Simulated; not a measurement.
# hypothetical Mn3AlP: which magnetic order is lowest

Aim: find out whether hypothetical Mn3AlP carries moments, and which collinear order costs least.

Method: PBE; plane-wave spin-polarised DFT, collinear, default PAW files, relaxation of atoms and cell.

### Step 1. The starting structure

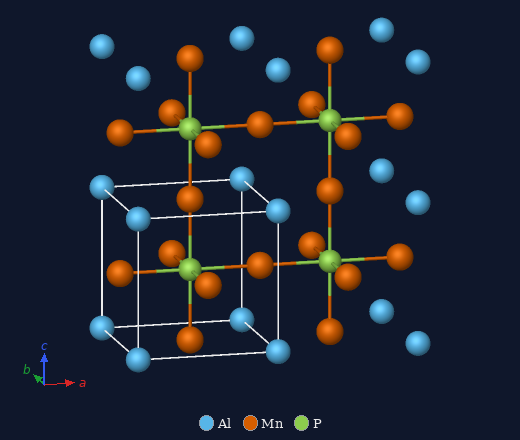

The starting structure, seen slightly off an axis (aluminium blue, manganese orange, phosphorus green). 2×1×2 cells are drawn. Some periodic images of atoms are drawn too.

As a file:

```cif
data_structure
_symmetry_space_group_name_H-M 'Pm-3m'
_symmetry_Int_Tables_number 221
_cell_length_a 3.9923
_cell_length_b 3.9923
_cell_length_c 3.9923
_cell_angle_alpha 90.000
_cell_angle_beta 90.000
_cell_angle_gamma 90.000
_cell_volume 63.63
loop_
_atom_site_label
_atom_site_type_symbol
_atom_site_symmetry_multiplicity
_atom_site_Wyckoff_symbol
_atom_site_fract_x
_atom_site_fract_y
_atom_site_fract_z
_atom_site_occupancy
Al1 Al 1 a 0.00000 0.00000 0.00000 1
Mn1 Mn 3 c 0.50000 0.50000 0.00000 1
P1 P 1 b 0.50000 0.50000 0.50000 1
```

### Step 2. Coarse relaxation

Lattice and positions are set free, within the symmetry that the program keeps.

File input.yaml:

```yaml
crystal:
  lattice:
    - [3.992303, 0.0, 0.0]
    - [0.0, 3.992303, 0.0]
    - [0.0, 0.0, 3.992303]
  atoms:
    - { symbol: Al, position: [0.0, 0.0, 0.0] }
    - { symbol: Mn, position: [0.5, 0.5, 0.0], spin: 3.5 }
    - { symbol: Mn, position: [0.5, 0.0, 0.5], spin: 3.5 }
    - { symbol: Mn, position: [0.0, 0.5, 0.5], spin: 3.5 }
    - { symbol: P, position: [0.5, 0.5, 0.5] }
magnetization:
  spin_polarized: true
kpoints:
  mp_grid: { grid: [8, 8, 8] }
hamiltonian:
  xc: pbe
scf:
  occupations: { method: fermi_dirac, width: 0.05 }
  lower_state_search: "off"
relax:
  adjacent_minimum: "off"
  f_tol: 0.05
  max_steps: 40
  cell: { stress_tol: 0.5 }
```

The run is started by

```sh
dft run input.yaml --threads 2 --pin off --max-ram 5120MiB --backend cpu --events-out ev --progress --plain --runs-dir out
```

Numbers of over 12 decimals in the logs are rounded to 6 here.

The log of the run:

```text
Engine: dft, aarch64-unknown-linux-gnu
Pseudopotentials: kind: paw
Pseudopotential: Al, paw, valence charge 3, recommended cutoff 420 eV (normal), Al.paw
Pseudopotential: Mn, paw, valence charge 15, recommended cutoff 420 eV (normal), Mn.paw
Pseudopotential: P, paw, valence charge 5, recommended cutoff 420 eV (normal), P.paw
Functional definition: PBE
  parameter kappa = 0.804
  parameter beta = 0.066725
  exchange = pbe_x(kappa = kappa, mu = beta*pi^2/3)
  correlation = pbe_c(beta = beta)
Crystal: 5 atoms, lattice volume = 63.631 Å³
Basis set: ecut = 420 eV, 1237 PW (Γ), exchange–correlation on 54×54×54 points (8 copies of the dense FFT grid, shifted against one another)
Bands: 39, of which v1, the nominal top of the filled ones, is band 27 counted from 1 (26 counted from 0)
Symmetry: 48 space group operations
Space group: Pm-3m (ITA 221), of the structure as read, at distance tolerance 4.0e-5 Å
Magnetic group: BNS 221.92 (UNI 1594), of the structure as read, at distance tolerance 4.0e-5 Å
k-points: 35 of 512
Non-local potential: Al, projectors of the file, l = 0: 2, l = 1: 2, l = 2: 1
Non-local potential: Mn, projectors of the file, l = 0: 3, l = 1: 2, l = 2: 3, l = 3: 1
Non-local potential: P, projectors of the file, l = 0: 2, l = 1: 2, l = 2: 2
PAW form: soft (Blöchl's): semilocal exchange-correlation on the pseudo side does not see the compensation charge
PAW one-centre angular grid: Al, 110 points (default); XC on 64 Gauss nodes
PAW one-centre angular grid: Mn, 590 points (default); XC on 64 Gauss nodes
PAW one-centre angular grid: P, 110 points (default); XC on 64 Gauss nodes
Initial density: superposition of atomic densities (chi_scale 0.1, normalization cell, long waves kept (reshape's long-wave potential 0.00 eV rms))
Starting moments: Σ|m| = 10.5 μB on 3 of 5 sites
Initial wavefunctions: pseudopotential atomic-orbital guess
Functional: x = pbe(κ = 0.804, μ = 0.219515), c = pbe(β = 0.066725)
SCF iter   1: F=—  HF=-12988.630289 eV  |F-HF|=—  |Δ(HF+E_count)|=         —  Δρ=8.37e-2 (↑3.79e-2 ↓8.37e-2)  dr2=5.73e0  dr2_m=1.77e0  M=7.471 μB ∫|m|=8.126 μB  β_m=0.30  ethr=3.10e-3  ⟨swp⟩=7.2  Hψ=12052  notcnv=0  defer=1
preconditioner: auto → Kerker (q_TF=auto, 2.646 Å⁻¹)  [metal: Δε(μ)=0.006 eV  Ē_g=8.280 eV  σ=0.050 eV  W_gap=0.03  n_scr=18 (ndim 8)  ℏωp=25.1 eV  f_vac=0.000  D(μ)=4.79/eV (n_scr^D=56)]
spin=Collinear: Kerker preconditioning applied to the charge; magnetization (m = ρ↑ − ρ↓) channel mixes plain (no charge-response kernel on spin).
SCF iter   2: F=—  HF=-12988.012244 eV  |F-HF|=—  |Δ(HF+E_count)|=   6.18e-1  Δρ=6.58e-2 (↑5.16e-2 ↓6.58e-2)  dr2=2.56e0  dr2_m=1.83e0  M=7.322 μB ∫|m|=8.058 μB  β_m=0.30  ethr=3.10e-3  ⟨swp⟩=3.2  Hψ=4504  notcnv=0  defer=249
Mixer restart at iter 2: flushing history
spin-set hold released at iteration 2 (the charge has settled, or the pull on large starting moments outlasts its swing): the magnetisation degrees of freedom join the quasi-Newton model from the next iteration; the mixer history was flushed
SCF iter   3: F=—  HF=-12987.951053 eV  |F-HF|=—  |Δ(HF+E_count)|=   6.12e-2  Δρ=5.58e-2 (↑4.95e-2 ↓5.58e-2)  dr2=1.52e0  dr2_m=1.50e0  M=6.871 μB ∫|m|=7.666 μB  β_m=0.36  ethr=3.10e-3  ⟨swp⟩=2.0  Hψ=2996  notcnv=0  defer=249
SCF iter   4: F=—  HF=-12988.134514 eV  |F-HF|=—  |Δ(HF+E_count)|=   1.83e-1  Δρ=4.08e-2 (↑2.94e-2 ↓4.08e-2)  dr2=3.33e-1  dr2_m=6.94e-1  M=5.260 μB ∫|m|=6.203 μB  β_m=0.68  ethr=2.87e-3  ⟨swp⟩=2.8  Hψ=4110  notcnv=0  defer=262
SCF iter   5: F=—  HF=-12988.555136 eV  |F-HF|=—  |Δ(HF+E_count)|=   4.21e-1  Δρ=3.31e-2 (↑3.31e-2 ↓1.41e-2)  dr2=7.86e-1  dr2_m=1.92e-1  M=3.245 μB ∫|m|=3.993 μB  β_m=0.79  ethr=6.29e-4  ⟨swp⟩=3.6  Hψ=5135  notcnv=0  defer=261
[...]
SCF iter  12: F=—  HF=-12988.546301 eV  |F-HF|=—  |Δ(HF+E_count)|=   1.51e-6  Δρ=2.88e-5 (↑2.88e-5 ↓1.47e-5)  dr2=2.01e-7  dr2_m=2.33e-7  M=2.821 μB ∫|m|=3.215 μB  β_m=0.97  ethr=1.23e-9  ⟨swp⟩=2.3  Hψ=4340  notcnv=0  defer=227
SCF iter  13: F=-12988.546301 eV  HF=-12988.546301 eV  |F-HF|=1.94e-9  |Δ(HF+E_count)|=   4.51e-8  Δρ=4.29e-6 (↑4.29e-6 ↓1.61e-6)  dr2=5.09e-9  dr2_m=3.13e-9  M=2.821 μB ∫|m|=3.216 μB  ethr=1.89e-10  ⟨swp⟩=4.2  Hψ=8243  notcnv=0
SCF 1 converged in 13 iterations: F = -12988.546301 eV  dr2 = 5.09e-9
[...]
relax step   1: F+E_penalty+E_count = -12988.54630132 eV  Δ(F+E_penalty+E_count) = +0.000e0 eV  max|allowed force component| = 5.777e-29 eV/Å  Δτ_max = 0.0000 Å  P = +17.103 GPa  Ω = 63.631 Å³  (13 SCF iters, dr2 threshold 1.00e-7 eV, accepted)
[...]
relax step   2: F+E_penalty+E_count = -12988.84243872 eV  Δ(F+E_penalty+E_count) = -2.961e-1 eV  max|allowed force component| = 3.029e-29 eV/Å  Δτ_max = 0.0000 Å  P = +2.004 GPa  Ω = 68.919 Å³  energy of the carried Pulay correction = -1.806e-3 eV  (9 SCF iters, dr2 threshold 5.00e-7 eV, accepted)
[...]
relax step   4: F+E_penalty+E_count = -12988.85083189 eV  Δ(F+E_penalty+E_count) = -3.190e-3 eV  max|allowed force component| = 1.581e-28 eV/Å  Δτ_max = 0.0000 Å  P = +0.366 GPa  Ω = 69.687 Å³  stress off target by 3.66e-1 GPa  SCF on the basis re-selected at this cell (its energy is not comparable with the rows above)  (4 SCF iters)
basis re-selected at this cell: Δ(F+E_penalty+E_count) = -3.190e-3 eV, ΔP = +0.078 GPa vs the last step (what re-selecting the basis moved, of the pressure what is left beyond the Pulay correction that the steps carried, after the strain that the cell walked since its last selection, with what the two solves' SCF thresholds leave and, on support functions, any second-order correction that the steps lacked; it is no measure of the basis error at this ecutwfc). The dense FFT grid was sized anew with the basis: this SCF ran on 30×30×30 points, the steps before it on 27×27×27, so part of this shift can come from that change (see relax.cell in the input reference). [rest of the remark cut]
SCF converged after 4 iterations
Magnetization: 3.1940 μB (28.0970 up, 24.9030 down)
Absolute magnetization: 3.7348 μB (∫|ρ↑−ρ↓|, with the PAW one-centre terms)
Spin contamination: 0.0570 ħ² per cell (⟨S²⟩ above its minimum at these occupations)
Per-site moments (μB) at R_I (Å): [(-0.100294, 1.200309), (1.027893, 0.848747), (1.027893, 0.848747), (1.027893, 0.848747), (-0.058221, 0.848747)]
Free energy (F): -12988.850832 eV
Harris-Foulkes:  -12988.850832 eV  (|F-HF|=5.11e-10)
Internal energy: -12988.825993 eV  (E = F + TS)
E sigma→0 (E₀):  -12988.838412 eV
Entropy (-TS):   -0.024839 eV (-4.968 meV/atom)
Fermi energy:    12.963878 eV
--- Per-component energies (eV) ---
  E_band       = -736.772619
  E_kinetic    = 1029.111441
  E_local      = -7133.616300  (includes V_loc(G=0)·N_el)
  E_nonlocal   = 767.372954
  E_hartree    = 3022.668371
  E_xc         = -447.265520
  E_vxc        = -532.974671  (∫ρ·V_xc dr)
  E_paw        = -4938.844456  (= ΣΔE_a)
  E_vpaw       = -912.002450  (= ΣTr[D̂ρ^β])
  E_aug_tail   = -0.000027  (compensation charges beyond the density's cutoff)
  E_ewald      = -5288.252456
  E_smearing   = -0.024839  (= −TS)
  E_closure    = -0.000000  (closes the sum)
  Σ components = -12988.850832   (vs F -12988.850832, Δ=0.00e0)
--- Forces (eV/Å), atoms counted from 1 ---
  atom   1  Al     0.00000000     0.00000000     0.00000000
  atom   2  Mn     0.00000000    -0.00000000    -0.00000000
  atom   3  Mn    -0.00000000    -0.00000000     0.00000000
  atom   4  Mn    -0.00000000    -0.00000000    -0.00000000
  atom   5  P      0.00000000    -0.00000000    -0.00000000
  max |Σ_I F_I| component: 1.35e-28 eV/Å
--- Stress (GPa, compression-positive) ---
        0.366192      -0.000000       0.000000
       -0.000000       0.366192      -0.000000
       -0.000000      -0.000000       0.366192
  P = ⅓ Tr σ = 0.3662 GPa (3.662 kbar)
--- Relaxed structure (3 steps of the walk, 3 accepted, 1 SCFs on fresh bases) ---
  F+E_penalty+E_count = -12988.85083189 eV   max|allowed force component| = 1.581e-28 eV/Å   (the final SCF, on the basis selected at the relaxed cell)
  cell:  # Å, volume = 69.6871 Å³
    - [4.115135, 0, 0]
    - [0, 4.115135, 0]
    - [0, 0, 4.115135]
  atoms:
    - { symbol: Al, position: [0, 0, 0] }
    - { symbol: Mn, position: [0.500000, 0.500000, 0] }
    - { symbol: Mn, position: [0.500000, 0, 0.500000] }
    - { symbol: Mn, position: [0, 0.500000, 0.500000] }
    - { symbol: P, position: [0.500000, 0.500000, 0.500000] }
```

Wall time 20 s (2 threads of Arm Neoverse V2, shared host); peak memory 0.45 GiB; 39 s of CPU time.

Step by step:

```tsv
step	energy less that of the first step (eV)	largest force component (eV/Å)	pressure (GPa)	volume (Å³)
1	0.0000	0.0000	17.10	63.63
2	-0.2961	0.0000	2.00	68.92
3	-0.3013	0.0000	0.29	69.69
4*	-0.3045	0.0000	0.37	69.69
```

Relaxation steps marked * repeat the geometry before them on a plane-wave basis chosen anew for their cell, so energy and pressure can jump there.

The run keeps the 48 symmetry operations that it works with, so distortions that break them were not tested.

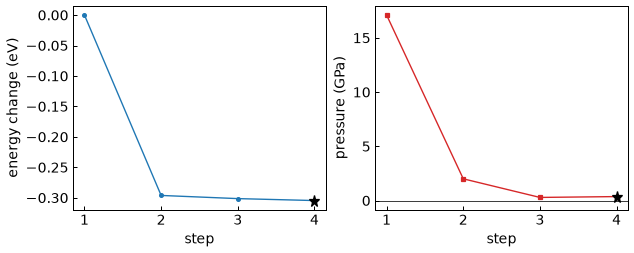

Energy and pressure along the relaxation. Stars mark steps on a basis chosen anew.

```tsv
conventional cell, symmetrised	before	after	change
a (Å)	3.992	4.115	+3.1 %
b (Å)	3.992	4.115	+3.1 %
c (Å)	3.992	4.115	+3.1 %
volume (Å³/atom)	12.73	13.94	+9.5 %
```

Final coordinates:

```xyz
5
Lattice="4.1151 0.0000 0.0000 0.0000 4.1151 0.0000 0.0000 0.0000 4.1151" Properties=species:S:1:pos:R:3 pbc="T T T"
Al    0.0000    0.0000    0.0000
Mn    2.0576    2.0576    0.0000
Mn    2.0576    0.0000    2.0576
Mn    0.0000    2.0576    2.0576
P     2.0576    2.0576    2.0576
```

The relaxation ends with a pressure of 0.37 GPa.

### Step 3. Relaxation

This relaxation starts from the cell in which the run before ended, with a plane-wave basis chosen for that cell.

input.yaml, the sections that differ from step 2:

```yaml
crystal:
  lattice:
    - [4.11513455, 0.0, 0.0]
    - [0.0, 4.11513455, 0.0]
    - [0.0, 0.0, 4.11513455]
  atoms:
    - { symbol: Al, position: [0.0, 0.0, 0.0] }
    - { symbol: Mn, position: [0.5, 0.5, 0.0], spin: 3.5 }
    - { symbol: Mn, position: [0.5, 0.0, 0.5], spin: 3.5 }
    - { symbol: Mn, position: [0.0, 0.5, 0.5], spin: 3.5 }
    - { symbol: P, position: [0.5, 0.5, 0.5] }
kpoints:
  mp_grid: { grid: [12, 12, 12] }
relax:
  adjacent_minimum: "off"
  f_tol: 0.01
  max_steps: 60
  cell: {}
# magnetization, hamiltonian, scf: as in step 2
```

The log of the run:

```text
[...]
Crystal: 5 atoms, lattice volume = 69.687 Å³
Basis set: ecut = 420 eV, 1357 PW (Γ), exchange–correlation on 60×60×60 points (8 copies of the dense FFT grid, shifted against one another)
Bands: 39, of which v1, the nominal top of the filled ones, is band 27 counted from 1 (26 counted from 0)
Symmetry: 48 space group operations
[...]
k-points: 84 of 1728
[...]
Starting moments: Σ|m| = 10.5 μB on 3 of 5 sites
[...]
SCF iter   1: F=—  HF=-12989.522432 eV  |F-HF|=—  |Δ(HF+E_count)|=         —  Δρ=7.06e-2 (↑2.89e-2 ↓7.06e-2)  dr2=6.11e0  dr2_m=1.03e0  M=8.025 μB ∫|m|=8.699 μB  β_m=0.30  ethr=3.10e-3  ⟨swp⟩=7.0  Hψ=28369  notcnv=0  defer=7
[...]
SCF iter  19: F=-12988.850930 eV  HF=-12988.850930 eV  |F-HF|=8.77e-10  |Δ(HF+E_count)|=   2.91e-8  Δρ=8.41e-7 (↑7.04e-7 ↓8.41e-7)  dr2=1.19e-9  dr2_m=1.54e-11  M=3.173 μB ∫|m|=3.712 μB  ethr=1.88e-11  ⟨swp⟩=2.0  Hψ=21560  notcnv=0
SCF 1 converged in 19 iterations: F = -12988.850930 eV  dr2 = 1.19e-9
[...]
relax step   1: F+E_penalty+E_count = -12988.85093043 eV  Δ(F+E_penalty+E_count) = +0.000e0 eV  max|allowed force component| = 4.641e-28 eV/Å  Δτ_max = 0.0000 Å  P = +0.325 GPa  Ω = 69.687 Å³  (19 SCF iters, dr2 threshold 1.00e-7 eV, accepted)
[...]
relax step   2: F+E_penalty+E_count = -12988.85104292 eV  Δ(F+E_penalty+E_count) = -1.125e-4 eV  max|allowed force component| = 2.177e-29 eV/Å  Δτ_max = 0.0000 Å  P = +0.039 GPa  Ω = 69.821 Å³  energy of the carried Pulay correction = -3.976e-5 eV  (6 SCF iters, dr2 threshold 2.64e-7 eV, accepted)
[...]
relax step   3: F+E_penalty+E_count = -12988.85106891 eV  Δ(F+E_penalty+E_count) = -2.600e-5 eV  max|allowed force component| = 1.356e-29 eV/Å  Δτ_max = 0.0000 Å  P = +0.040 GPa  Ω = 69.821 Å³  stress off target by 4.01e-2 GPa  SCF on the basis re-selected at this cell (its energy is not comparable with the rows above)  (6 SCF iters)
[...]
SCF converged after 6 iterations
Magnetization: 3.1822 μB (28.0911 up, 24.9089 down)
Absolute magnetization: 3.7250 μB (∫|ρ↑−ρ↓|, with the PAW one-centre terms)
[...]
Per-site moments (μB) at R_I (Å): [(-0.100724, 1.201079), (1.025137, 0.849291), (1.025137, 0.849291), (1.025137, 0.849291), (-0.058232, 0.849291)]
Free energy (F): -12988.851069 eV
[...]
Internal energy: -12988.825847 eV  (E = F + TS)
E sigma→0 (E₀):  -12988.838458 eV
Entropy (-TS):   -0.025222 eV (-5.044 meV/atom)
Fermi energy:    12.934115 eV
[...]
--- Stress (GPa, compression-positive) ---
        0.040113      -0.000000      -0.000000
       -0.000000       0.040113       0.000000
       -0.000000       0.000000       0.040113
  P = ⅓ Tr σ = 0.0401 GPa (0.401 kbar)
--- Relaxed structure (2 steps of the walk, 2 accepted, 1 SCFs on fresh bases) ---
[...]
cell:  # Å, volume = 69.8213 Å³
    - [4.117775, 0, 0]
    - [0.0, 4.117775, 0.0]
    - [0, 0.0, 4.117775]
  atoms:
    - { symbol: Al, position: [0, 0, 0] }
    - { symbol: Mn, position: [0.5, 0.5, 0] }
    - { symbol: Mn, position: [0.5, 0, 0.5] }
    - { symbol: Mn, position: [0, 0.5, 0.5] }
    - { symbol: P, position: [0.5, 0.5, 0.5] }
```

Elapsed: 46 s, on 2 threads; peak memory 0.6 GiB; 89 s of CPU time.

Little changed from the start: no atom moved by 0.005 Å and no cell edge by 0.1 %.

### Step 4. Order 1, typed as ferro +++

The first start has every moment pointing the same way.

input.yaml, the sections that differ from step 3:

```yaml
crystal:
  lattice:
    - [4.11777541, 0.0, 0.0]
    - [0.0, 4.11777541, 0.0]
    - [0.0, 0.0, 4.11777541]
  atoms:
    - { symbol: Al, position: [0.0, 0.0, 0.0] }
    - { symbol: Mn, position: [0.5, 0.5, 0.0], spin: 3.5 }
    - { symbol: Mn, position: [0.5, 0.0, 0.5], spin: 3.5 }
    - { symbol: Mn, position: [0.0, 0.5, 0.5], spin: 3.5 }
    - { symbol: P, position: [0.5, 0.5, 0.5] }
checkpoint:
  write: ground.run
  compress: false
  write_wavefunctions: false
  write_every: 100000
# magnetization, kpoints, hamiltonian, scf: as in step 3
# relax: removed
```

The log of the run:

```text
[...]
Crystal: 5 atoms, lattice volume = 69.821 Å³
Basis set: ecut = 420 eV, 1357 PW (Γ)
Bands: 39, of which v1, the nominal top of the filled ones, is band 27 counted from 1 (26 counted from 0)
Symmetry: 48 space group operations
[...]
k-points: 84 of 1728
[...]
Starting moments: Σ|m| = 10.5 μB on 3 of 5 sites
[...]
SCF iter   1: F=—  HF=-12989.535682 eV  |F-HF|=—  |Δ(HF+E_count)|=         —  Δρ=7.03e-2 (↑2.88e-2 ↓7.03e-2)  dr2=6.12e0  dr2_m=1.01e0  M=8.036 μB ∫|m|=8.711 μB  β_m=0.30  ethr=3.10e-3  ⟨swp⟩=7.0  Hψ=28345  notcnv=0  defer=6
[...]
SCF iter  17: F=-12988.851089 eV  HF=-12988.851089 eV  |F-HF|=6.13e-10  |Δ(HF+E_count)|=   1.49e-9  Δρ=1.45e-6 (↑1.45e-6 ↓6.09e-7)  dr2=7.58e-10  dr2_m=5.70e-10  M=3.182 μB ∫|m|=3.725 μB  ethr=6.46e-11  ⟨swp⟩=1.1  Hψ=14873  notcnv=0
SCF 1 converged in 17 iterations: F = -12988.851089 eV  dr2 = 7.58e-10
[...]
SCF converged after 17 iterations
an eigenvalue changed by more than its tolerance at an iteration that met the thresholds in force, so the SCF went on 1 time: the last check found none over its tolerance
Magnetization: 3.1822 μB (28.0911 up, 24.9089 down)
Absolute magnetization: 3.7250 μB (∫|ρ↑−ρ↓|, with the PAW one-centre terms)
[...]
Per-site moments (μB) at R_I (Å): [(-0.100716, 1.201079), (1.025128, 0.849291), (1.025128, 0.849291), (1.025128, 0.849291), (-0.058231, 0.849291)]
Free energy (F): -12988.851089 eV
[...]
Internal energy: -12988.825868 eV  (E = F + TS)
E sigma→0 (E₀):  -12988.838479 eV
Entropy (-TS):   -0.025221 eV (-5.044 meV/atom)
Fermi energy:    12.934118 eV
[...]
```

The job ended after 23 s (2 threads; peak memory 0.57 GiB; 44 s of CPU time).

In the SCF lines HF is the Harris–Foulkes energy and dr2 the Hartree energy of the density residual, in eV; the loop may stop once dr2 is under the threshold and the program's other checks hold. Hψ counts applications of the Hamiltonian.

Site moment by atom:

```tsv
atom	site moment (μB)
Al1	-0.10
Mn2	1.03
Mn3	1.03
Mn4	1.03
P5	-0.06
```

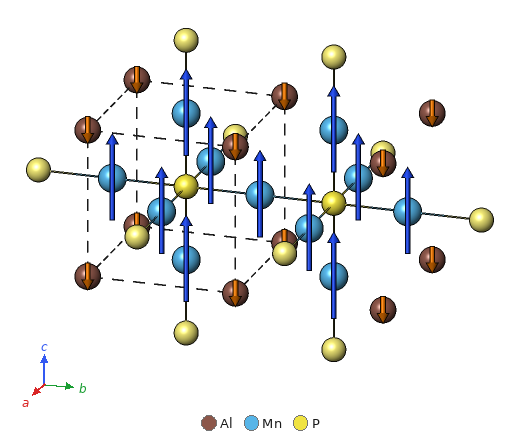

Site moment as arrows, the longest 1.03 μB. Up and down stand for the sign. Arrows give size and sign along the axis of quantisation, drawn up and down the page. Each arrow also spans its atom, so small moments look longer than they are. The two directions have two colours. 1×2×1 cells are drawn. Some periodic images of atoms are drawn too.

The run ends ferromagnetic, with moments up to 1.03 μB.

(Continued in part 2 of 2.)

[Logs and program files are shortened in this print: banners, set-up blocks, solver, clock and traceback lines can be left out without a mark of their own.]

[Logs are printed without paths, hosts, clocks, repeated set-up lines and the standing remarks that a program may print on its own settings, such as how far it seeks lower states.]

[Hosts, paths, dates, database ids (printed as entryN), source tags and the programs' standing remarks are cut or masked in the printed files.]

[Where a cell is said to come from a database of computed structures, the database is the Materials Project.]
